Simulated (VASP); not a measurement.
# A VASP study of NbB2 (PBEsol): structure first, properties next, part 3 of 4

Aim: relax NbB2 with PBEsol, compute its properties on that cell and hold them against experiment. The start is a cell from a database of measured crystal structures.

VASP 6.6.1; PBEsol; plane waves and PAW (Nb_sv, B).

Still holding for the runs below: This run has no spin polarisation. Its electron count is odd, so without a moment it is a metal by construction.

So far. Step 3 (Single point with fields (PBEsol)): In this run the pressure is -0.04 GPa, small enough to go on. Step 4 (Bands along the symmetry lines (PBEsol)): There is no gap at this level. The relaxed cell has a = 3.087, c = 3.306 Å (conventional setting).

## (5) Total and projected DOS (PBEsol)

A density of states needs more k-points than a total energy; ISMEAR = -5 takes tetrahedra, and LORBIT projects the states on the PAW spheres. The mesh is finer than in the run before.

The input, INCAR:

```
SYSTEM = NbB2
PREC = Accurate
ENCUT = 420
EDIFF = 1E-06
NELM = 100
ISMEAR = -5
SIGMA = 0.05
LREAL = .FALSE.
ALGO = Normal
GGA = PS
NBANDS = 22
LASPH = .TRUE.
LORBIT = 11
LWAVE = .FALSE.
LCHARG = .FALSE.
KPAR = 2
NEDOS = 2001
```

The input, POSCAR:

```
NbB2
1.0
    3.0869409239      0.0000000000      0.0000000000
   -1.5434704619      2.6733692601      0.0000000000
    0.0000000000      0.0000000000      3.3056034464
Nb B
1 2
Direct
    0.0000000000      0.0000000000      0.0000000000
    0.3333333333      0.6666666667      0.5000000000
    0.6666666667      0.3333333333      0.5000000000
```

The input, KPOINTS:

```
Automatic mesh
0
Gamma
12 12 10
0 0 0
```

PAW data sets: Nb_sv and B (PBE family, release 64).

Run with:

```sh
$ mpirun -np 2 vasp_std
```

The program printed:

```text
[... set-up lines as in an earlier step ...]
 entering main loop
       N       E                     dE             d eps       ncg     rms          rms(c)
DAV:   1     0.118250100529E+03    0.11825E+03   -0.82159E+03  5032   0.725E+02
DAV:   2    -0.261641252003E+02   -0.14441E+03   -0.13819E+03  5906   0.272E+02
DAV:   3    -0.305421474530E+02   -0.43780E+01   -0.43049E+01  6828   0.439E+01
DAV:   4    -0.306697607082E+02   -0.12761E+00   -0.12779E+00  6740   0.655E+00
DAV:   5    -0.306729080007E+02   -0.31473E-02   -0.31377E-02  6922   0.939E-01    0.123E+01
DAV:   6    -0.274033710169E+02    0.32695E+01   -0.81878E+00  7394   0.185E+01    0.308E+00
DAV:   7    -0.274085708709E+02   -0.51999E-02   -0.29174E-01  6082   0.380E+00    0.215E+00
DAV:   8    -0.274042889627E+02    0.42819E-02   -0.33351E-02  8342   0.118E+00    0.190E-01
DAV:   9    -0.274035359851E+02    0.75298E-03   -0.38379E-03  6402   0.351E-01    0.111E-01
DAV:  10    -0.274036808259E+02   -0.14484E-03   -0.37025E-04  6806   0.150E-01    0.363E-02
DAV:  11    -0.274036228592E+02    0.57967E-04   -0.35017E-05  7022   0.535E-02    0.147E-02
DAV:  12    -0.274036280477E+02   -0.51885E-05   -0.11038E-06  5198   0.741E-03    0.246E-03
DAV:  13    -0.274036280774E+02   -0.29747E-07   -0.31560E-07  3552   0.408E-03
   1 F= -.27403628E+02 E0= -.27403628E+02  d E =0.000000E+00
 -----------------------------------------------------------------------------
|                                                                             |
|           W    W    AA    RRRRR   N    N  II  N    N   GGGG   !!!           |
|           W    W   A  A   R    R  NN   N  II  NN   N  G    G  !!!           |
|           W    W  A    A  R    R  N N  N  II  N N  N  G       !!!           |
|           W WW W  AAAAAA  RRRRR   N  N N  II  N  N N  G  GGG   !            |
|           WW  WW  A    A  R   R   N   NN  II  N   NN  G    G                |
|           W    W  A    A  R    R  N    N  II  N    N   GGGG   !!!           |
|                                                                             |
|     Tetrahedron method does not include variations of the Fermi             |
|     occupations, so forces and stress will be inaccurate. We suggest        |
|     using a different smearing scheme ISMEAR = 1 or 2 for metals in         |
|     relaxations.                                                            |
|                                                                             |
 -----------------------------------------------------------------------------
```

Wall time 58 s (2 MPI ranks of AMD EPYC 7R43, shared host); peak memory 0.27 GiB.

OUTCAR, selected parts (step 5):

```text
   k-points           NKPTS =    114   k-points in BZ     NKDIM =    114   number of bands    NBANDS=     22

   NELECT =      19.0000    total number of electrons

 E-fermi :  12.6937

 k-point     1 :       0.0000    0.0000    0.0000
  band No.  band energies     occupation
    ...
      5      -1.7245      2.00000
      6       8.2729      2.00000
      7       8.2851      2.00000
      8       8.2851      2.00000
      9       9.4623      2.00000
     10      13.9270      0.00000
     11      13.9270      0.00000
     12      15.8228      0.00000
     13      15.8228      0.00000
     14      16.9524      0.00000
    ...

  Total        0.2226045      0.2226045     -0.4581975      0.0000000      0.0000000     -0.0000000
  in kB       13.0739400     13.0739400    -26.9107154      0.0000000      0.0000000     -0.0000000
  external PRESSURE =      -0.2542785 kB  Pullay stress =       0.0000000 kB

 POSITION                                       TOTAL-FORCE (eV/Angst)
 -----------------------------------------------------------------------------------
      0.00000      0.00000      0.00000        -0.000000      0.000000      0.000000
     -0.00000      1.78225      1.65280        -0.000000      0.000000     -0.000000
      1.54347      0.89112      1.65280         0.000000      0.000000      0.000000
 -----------------------------------------------------------------------------------
    total drift:                               -0.000000      0.000000      0.000000

  FREE ENERGIE OF THE ION-ELECTRON SYSTEM (eV)
  ---------------------------------------------------
  free  energy   TOTEN  =       -27.4036280774 eV

  energy  without entropy=      -27.4036280774  energy(sigma->0) =      -27.40362808

[... 6 parts as in an earlier step ...]

[... 10 further parts left out ...]
```

With tetrahedra the forces and stress of a metal are not exact derivatives of the energy.

Numbers from this step:

```yaml
irreducible_k_points: 114
fermi_energy: 12.69 eV
pressure: -0.02543 GPa
dos_at_the_fermi_level: 1.019 states/eV/cell
```

The density of states has structure finer than the step of the table below, so its rows give means over 2 eV, whole bins alone (the curve runs from -12.0 to 6.53 eV). Peaks (eV: height): total -6.3: 1.88, -4.8: 3.48, -4.0: 1.94, 2.6: 2.31; Nb d -4.8: 0.883, -4.0: 0.597, 2.6: 1.54, 5.2: 0.636; B p -6.3: 0.775, -4.8: 1.07, 2.6: 0.290, 5.4: 0.436; Nb p -6.3: 0.0467, -4.8: 0.133, -4.0: 0.0838, 6.4: 0.0374; B s -11.4: 0.436, -9.2: 0.230, 3.7: 0.0957, 5.3: 0.168.

States under -12.0 eV and over 6.5 eV are left out. The density of states by energy, zero at the Fermi level; means over each step; values in states/eV/cell:

```
energy (eV)  total    Nb d     B p     Nb p      B s     Nb s
        -10  0.453  0.0403  0.0769   0.0123    0.151  0.00757
         -8  0.660  0.0769   0.182   0.0145    0.115   0.0196
         -6   1.22   0.223   0.439   0.0311   0.0389   0.0260
         -4   1.66   0.516   0.448   0.0520  0.00841  0.00529
         -2  0.351   0.187  0.0504  0.00126   5.4e-4   4.3e-4
          0   1.02   0.590   0.140  0.00485   0.0141  0.00307
          2   1.69    1.10   0.210   0.0102   0.0411  0.00704
          4   1.02   0.536   0.162   0.0103   0.0662   0.0210
```

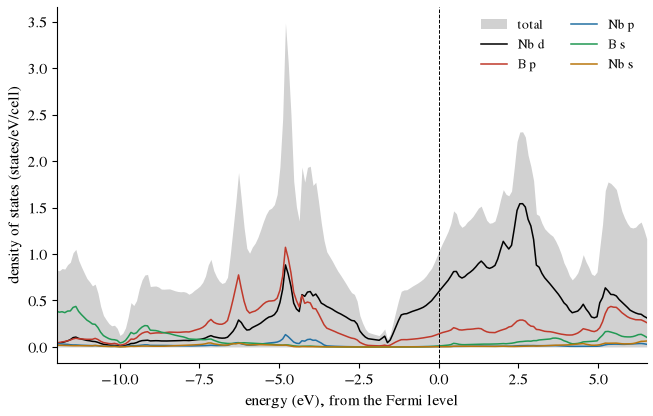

Density of states, plotted against energy.

The finer mesh and the other smearing move the Fermi level by +0.04 eV from the 8×8×7 run, a small shift, which tests the Fermi level alone. Of the states within 0.3 eV of the Fermi level, the largest shares in the PAW spheres are Nb d 58 % and B p 14 %. The rest lies in smaller channels or between the spheres.

## (6) Zone-centre phonons (PBEsol)

Zone-centre modes test whether the atoms sit at a minimum within this cell. IBRION = 8 takes the force constants from linear response, which needs tightly converged orbitals.

The input, INCAR:

```
SYSTEM = NbB2
PREC = Accurate
ENCUT = 420
EDIFF = 1E-08
NELM = 100
ISMEAR = 1
SIGMA = 0.2
LREAL = .FALSE.
ALGO = Normal
GGA = PS
NBANDS = 15
LASPH = .TRUE.
LORBIT = 11
LWAVE = .FALSE.
LCHARG = .FALSE.
KPAR = 2
IBRION = 8
ISIF = 2
```

POSCAR is that of step 5.

The input, KPOINTS:

```
Automatic mesh
0
Gamma
14 14 12
0 0 0
```

Run with:

```sh
$ mpirun -np 2 vasp_std
```

The program printed:

```text
[... set-up lines as in an earlier step ...]
 entering main loop
       N       E                     dE             d eps       ncg     rms          rms(c)
DAV:   1     0.116267866383E+03    0.11627E+03   -0.88958E+03  5056   0.106E+03
DAV:   2    -0.256997903531E+02   -0.14197E+03   -0.13793E+03  6405   0.372E+02
DAV:   3    -0.304905386274E+02   -0.47907E+01   -0.46981E+01  7839   0.585E+01
DAV:   4    -0.306618813040E+02   -0.17134E+00   -0.17121E+00  6658   0.106E+01
DAV:   5    -0.306671355289E+02   -0.52542E-02   -0.52528E-02  8080   0.154E+00    0.123E+01
DAV:   6    -0.273838777226E+02    0.32833E+01   -0.12844E+01  8011   0.271E+01    0.311E+00
DAV:   7    -0.274049500919E+02   -0.21072E-01   -0.48684E-01  6207   0.577E+00    0.204E+00
DAV:   8    -0.274028527495E+02    0.20973E-02   -0.58133E-02  8848   0.210E+00    0.340E-01
DAV:   9    -0.274023823305E+02    0.47042E-03   -0.60773E-03  7697   0.676E-01    0.122E-01
DAV:  10    -0.274022756745E+02    0.10666E-03   -0.54710E-04  6633   0.231E-01    0.325E-02
DAV:  11    -0.274022747565E+02    0.91808E-06   -0.34046E-05  7448   0.573E-02    0.126E-02
DAV:  12    -0.274022735763E+02    0.11802E-05   -0.32214E-06  8204   0.128E-02    0.185E-03
DAV:  13    -0.274022735417E+02    0.34600E-07   -0.17769E-07  6316   0.441E-03    0.924E-04
DAV:  14    -0.274022735334E+02    0.82325E-08   -0.98204E-09  4854   0.101E-03
   1 F= -.27402274E+02 E0= -.27402410E+02  d E =0.410233E-03
 Linear response reoptimize wavefunctions to high precision
DAV:   1    -0.274022735210E+02    0.12438E-07   -0.55717E-09  7283   0.622E-04
DAV:   2    -0.274022735210E+02   -0.17735E-10   -0.18505E-10  3346   0.123E-04
 Linear response DOF=           4
 Linear response progress:
  Degree of freedom:   1/  4
       N       E                     dE             d eps       ncg     rms          rms(c)
RMM:   1    -0.553479536122E+00   -0.55348E+00    0.58617E+00 13130   0.267E+01
RMM:   2    -0.453119461638E+00    0.10036E+00   -0.46700E-01 18144   0.529E+00    0.173E-01
RMM:   3    -0.451806336267E+00    0.13131E-02   -0.34584E-02 22582   0.142E+00    0.869E-02
RMM:   4    -0.452040417792E+00   -0.23408E-03   -0.10607E-02 29869   0.533E-01    0.365E-02
RMM:   5    -0.452264428346E+00   -0.22401E-03   -0.10540E-03 28799   0.185E-01    0.234E-02
RMM:   6    -0.452173419287E+00    0.91009E-04   -0.42369E-04 28013   0.105E-01    0.566E-03
RMM:   7    -0.452162647451E+00    0.10772E-04   -0.17132E-04 30854   0.504E-02    0.422E-03
RMM:   8    -0.452096447359E+00    0.66200E-04   -0.64060E-05 30237   0.298E-02    0.576E-03
RMM:   9    -0.452057762328E+00    0.38685E-04    0.65851E-05 29753   0.198E-02    0.424E-03
RMM:  10    -0.452070814988E+00   -0.13053E-04   -0.25864E-05 31723   0.132E-02    0.344E-03
RMM:  11    -0.452067892827E+00    0.29222E-05   -0.23913E-05 30272   0.961E-03    0.260E-03
RMM:  12    -0.452074870203E+00   -0.69774E-05   -0.20060E-05 29608   0.745E-03    0.196E-03
RMM:  13    -0.452081851199E+00   -0.69810E-05   -0.15944E-05 30197   0.569E-03    0.155E-03
RMM:  14    -0.452088513101E+00   -0.66619E-05   -0.11000E-05 30312   0.448E-03    0.123E-03
RMM:  15    -0.452096885934E+00   -0.83728E-05   -0.11027E-05 27677   0.388E-03    0.346E-04
RMM:  16    -0.452095587632E+00    0.12983E-05   -0.97576E-06 27656   0.311E-03    0.160E-04
RMM:  17    -0.452096768572E+00   -0.11809E-05   -0.70368E-06 28954   0.256E-03    0.523E-05
RMM:  18    -0.452097154166E+00   -0.38559E-06   -0.62608E-06 29495   0.210E-03    0.512E-05
RMM:  19    -0.452097491782E+00   -0.33762E-06   -0.40872E-06 31388   0.176E-03    0.693E-05
RMM:  20    -0.452096861671E+00    0.63011E-06   -0.41284E-06 27182   0.154E-03    0.124E-04
RMM:  21    -0.452097038637E+00   -0.17697E-06   -0.16032E-06 27085   0.132E-03    0.138E-04
RMM:  22    -0.452097257253E+00   -0.21862E-06   -0.23020E-06 30736   0.113E-03    0.156E-04
RMM:  23    -0.452097000055E+00    0.25720E-06   -0.13665E-06 27659   0.101E-03    0.186E-04
RMM:  24    -0.452097193651E+00   -0.19360E-06   -0.16396E-06 27211   0.880E-04    0.197E-04
RMM:  25    -0.452097380736E+00   -0.18709E-06   -0.95866E-07 26934   0.781E-04    0.205E-04
RMM:  26    -0.452097551052E+00   -0.17032E-06   -0.17556E-06 29561   0.687E-04    0.215E-04
 first order change of Fermi-energy  -0.85119E-03
 force on displaced ion       1 direction 1 : -12.260  -0.000   0.000
 Linear response progress:
  Degree of freedom:   2/  4
       N       E                     dE             d eps       ncg     rms          rms(c)
RMM:   1    -0.610008249861E+00   -0.61001E+00    0.54327E+00  5605   0.263E+01
RMM:   2    -0.515239330102E+00    0.94769E-01   -0.46850E-01  7619   0.517E+00    0.180E-01
RMM:   3    -0.513932397723E+00    0.13069E-02   -0.32275E-02  8955   0.133E+00    0.919E-02
RMM:   4    -0.514860696361E+00   -0.92830E-03   -0.12205E-02 11362   0.491E-01    0.441E-02
RMM:   5    -0.514976618613E+00   -0.11592E-03   -0.98924E-04 11899   0.159E-01    0.297E-02
RMM:   6    -0.514725624044E+00    0.25099E-03   -0.39030E-04 11094   0.950E-02    0.804E-03
RMM:   7    -0.514733501128E+00   -0.78771E-05   -0.14625E-04 12179   0.415E-02    0.304E-03
RMM:   8    -0.514683832216E+00    0.49669E-04   -0.65321E-05 12080   0.239E-02    0.255E-03
RMM:   9    -0.514677845474E+00    0.59867E-05   -0.34305E-05 12365   0.149E-02    0.119E-03
RMM:  10    -0.514683959790E+00   -0.61143E-05   -0.19644E-05 12539   0.956E-03    0.393E-04
RMM:  11    -0.514681372248E+00    0.25875E-05   -0.11149E-05 12244   0.634E-03    0.666E-04
RMM:  12    -0.514685673184E+00   -0.43009E-05   -0.71963E-06 11323   0.488E-03    0.271E-04
RMM:  13    -0.514688770080E+00   -0.30969E-05   -0.55432E-06 12436   0.349E-03    0.214E-04
RMM:  14    -0.514690589817E+00   -0.18197E-05   -0.46373E-06 11850   0.258E-03    0.195E-04
RMM:  15    -0.514691436644E+00   -0.84683E-06   -0.35947E-06 12560   0.199E-03    0.198E-04
RMM:  16    -0.514693168363E+00   -0.17317E-05   -0.27287E-06 11079   0.163E-03    0.167E-04
RMM:  17    -0.514695176092E+00   -0.20077E-05   -0.23441E-06 11257   0.135E-03    0.120E-04
RMM:  18    -0.514696253970E+00   -0.10779E-05   -0.17314E-06 11848   0.106E-03    0.964E-05
RMM:  19    -0.514697035247E+00   -0.78128E-06   -0.18264E-06 11506   0.863E-04    0.751E-05
RMM:  20    -0.514698852822E+00   -0.18176E-05   -0.12496E-06 11766   0.797E-04    0.213E-05
RMM:  21    -0.514699343059E+00   -0.49024E-06   -0.11941E-06 11981   0.598E-04    0.102E-05
RMM:  22    -0.514699109616E+00    0.23344E-06   -0.94811E-07 11664   0.477E-04    0.169E-05
RMM:  23    -0.514699252514E+00   -0.14290E-06   -0.90815E-07 11835   0.396E-04    0.164E-05
RMM:  24    -0.514699418011E+00   -0.16550E-06   -0.83116E-07 12107   0.336E-04    0.140E-05
RMM:  25    -0.514699516137E+00   -0.98126E-07   -0.71608E-07 12224   0.285E-04    0.131E-05
RMM:  26    -0.514699756563E+00   -0.24043E-06   -0.67147E-07 11514   0.254E-04    0.709E-06
RMM:  27    -0.514699880937E+00   -0.12437E-06   -0.58659E-07 11985   0.215E-04    0.494E-06
RMM:  28    -0.514699948763E+00   -0.67827E-07   -0.48066E-07 12482   0.182E-04    0.435E-06
RMM:  29    -0.514700011586E+00   -0.62822E-07   -0.51255E-07 12016   0.158E-04    0.364E-06
RMM:  30    -0.514700064455E+00   -0.52870E-07   -0.42471E-07 12201   0.138E-04    0.323E-06
[...]
RMM:  34    -0.514700224212E+00   -0.52801E-08   -0.32528E-07 10571   0.837E-05    0.852E-07
RMM:  35    -0.514700240129E+00   -0.15916E-07   -0.29214E-07 11074   0.752E-05    0.715E-07
RMM:  36    -0.514700250528E+00   -0.10399E-07   -0.27699E-07 10408   0.677E-05    0.977E-07
RMM:  37    -0.514700240209E+00    0.10319E-07   -0.23208E-07  8660   0.610E-05    0.199E-06
RMM:  38    -0.514700241382E+00   -0.11732E-08   -0.23520E-07  7713   0.554E-05    0.255E-06
RMM:  39    -0.514700241264E+00    0.11805E-09   -0.23239E-07  7290   0.505E-05    0.301E-06
RMM:  40    -0.514700241557E+00   -0.29265E-09   -0.19934E-07  7047   0.462E-05    0.342E-06
RMM:  41    -0.514700244868E+00   -0.33114E-08   -0.20026E-07  6902   0.427E-05    0.364E-06
RMM:  42    -0.514700243138E+00    0.17303E-08   -0.17228E-07  6536   0.396E-05    0.396E-06
RMM:  43    -0.514700243169E+00   -0.31355E-10   -0.16358E-07  6347   0.369E-05    0.427E-06
RMM:  44    -0.514700244968E+00   -0.17987E-08   -0.14985E-07  6250   0.345E-05    0.447E-06
RMM:  45    -0.514700254878E+00   -0.99095E-08   -0.14440E-07  8419   0.326E-05    0.422E-06
 first order change of Fermi-energy   0.75216E-03
 force on displaced ion       1 direction 3 :  -0.000   0.000 -15.362
 Linear response progress:
  Degree of freedom:   3/  4
       N       E                     dE             d eps       ncg     rms          rms(c)
RMM:   1    -0.493454498078E-01   -0.49345E-01   -0.28495E-02 51628   0.116E+00
RMM:   2    -0.438074863194E-01    0.55380E-02   -0.28535E-03 39601   0.338E-01    0.153E-01
RMM:   3    -0.437384800684E-01    0.69006E-04   -0.95861E-04 40748   0.162E-01    0.755E-02
RMM:   4    -0.442880320012E-01   -0.54955E-03   -0.59949E-04 38679   0.128E-01    0.843E-03
RMM:   5    -0.442786699568E-01    0.93620E-05   -0.94394E-05 47397   0.447E-02    0.332E-03
RMM:   6    -0.442835283772E-01   -0.48584E-05   -0.17758E-05 50319   0.147E-02    0.194E-03
RMM:   7    -0.442849179735E-01   -0.13896E-05   -0.35695E-06 49609   0.616E-03    0.404E-04
RMM:   8    -0.442834262185E-01    0.14918E-05   -0.82705E-07 51981   0.263E-03    0.141E-04
RMM:   9    -0.442844681067E-01   -0.10419E-05   -0.24628E-07 52828   0.111E-03    0.743E-05
RMM:  10    -0.442839134790E-01    0.55463E-06   -0.11546E-07 52250   0.495E-04    0.320E-05
RMM:  11    -0.442841342056E-01   -0.22073E-06   -0.51675E-08 52963   0.228E-04    0.126E-05
RMM:  12    -0.442841061684E-01    0.28037E-07   -0.14134E-08 53832   0.107E-04    0.641E-06
RMM:  13    -0.442841069634E-01   -0.79503E-09   -0.21573E-08 52643   0.525E-05    0.307E-06
 first order change of Fermi-energy   0.39998E-04
 force on displaced ion       2 direction 1 : -16.523   0.001   0.000
 Linear response progress:
  Degree of freedom:   4/  4
       N       E                     dE             d eps       ncg     rms          rms(c)
RMM:   1    -0.482743197744E-01   -0.48274E-01   -0.97553E-03 18099   0.125E+00
RMM:   2    -0.444310174107E-01    0.38433E-02   -0.24952E-03 13463   0.348E-01    0.117E-01
RMM:   3    -0.443863264891E-01    0.44691E-04   -0.10459E-03 14615   0.173E-01    0.554E-02
RMM:   4    -0.447667312411E-01   -0.38040E-03   -0.45551E-04 14903   0.109E-01    0.117E-02
RMM:   5    -0.448152426900E-01   -0.48511E-04   -0.77339E-05 16707   0.459E-02    0.340E-03
RMM:   6    -0.448368393326E-01   -0.21597E-04   -0.14609E-05 16865   0.173E-02    0.131E-03
RMM:   7    -0.448251875706E-01    0.11652E-04   -0.31204E-06 17233   0.742E-03    0.366E-04
RMM:   8    -0.448285078017E-01   -0.33202E-05   -0.86190E-07 17199   0.351E-03    0.250E-04
RMM:   9    -0.448271491508E-01    0.13587E-05   -0.23592E-07 17729   0.164E-03    0.435E-05
RMM:  10    -0.448271405356E-01    0.86152E-08   -0.44822E-08 18451   0.716E-04    0.366E-05
 first order change of Fermi-energy  -0.36763E-04
 force on displaced ion       2 direction 3 :   0.000  -0.000  -9.899
 Linear response finished
```

Run time: 20 min. Hardware: 2 MPI ranks; peak memory 0.99 GiB; 41 min of CPU time.

(Continued in part 4 of 4.)

[Lines on the potential files, build, host, timing and source positions are cut from VASP's logs without a mark.]

[Logs are printed without paths, hosts, clocks, repeated set-up lines and the standing remarks that a program may print on its own settings, such as how far it seeks lower states.]

[Hosts, paths, dates, database ids (printed as entryN), source tags and the programs' standing remarks are cut or masked in the printed files.]

[A measured line is paired with the nearest computed mode of its activity, which favours agreement.]

[In band tables of VASP the shares of atoms and orbitals are scaled to a sum of 1 inside the atoms' spheres.]
